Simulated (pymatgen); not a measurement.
# X-ray and neutron powder patterns of TiGa₃

TiGa₃, tetragonal, space group I4/mmm (No. 139), a = 3.795 Å and c = 8.748 Å. Both patterns were computed from this one structure by kinematic theory, for Mo Kα₁ radiation (0.7093 Å) and neutrons of 2.0775 Å (nuclear scattering alone). The axis d doesn’t depend on the wavelength, so lines of the same planes stand at the same place.

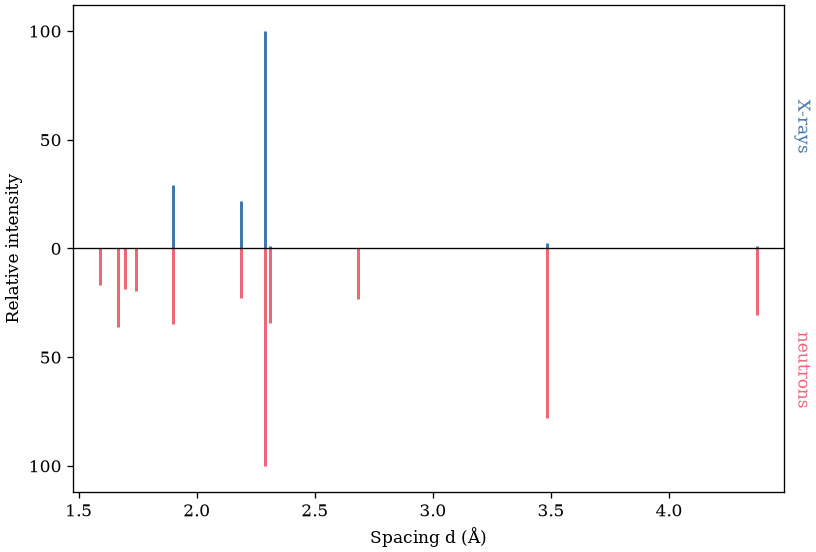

(112), at d = 2.287 Å, is the strongest line with both in the range shown. (101) goes from 3 % with X-rays to 78 % with neutrons. X-rays scatter from electrons, so Ga with 31 of them outweighs Ti with 22, and the atoms' scattering falls off towards small d. Neutrons scatter from nuclei, without such a fall-off, and with scattering lengths that have nothing to do with the number of electrons: 7.3 fm for Ga and −3.4 fm for Ti. The negative sign of Ti means a phase opposite to that of the other nuclei. The X-ray pattern was computed with the atoms at rest, the neutron pattern with B factors of 1.3 to 1.5 Å². Both patterns are scaled to their strongest line in the range shown; lines under about 1 % are missing.

Wall times of the underlying runs (pymatgen, TiGa3), all on 1 thread of Arm Neoverse V2, shared host:

| run | wall time |
| --- | --- |
| X-ray powder pattern | 1.3 s |
| neutron powder pattern | 1.2 s |
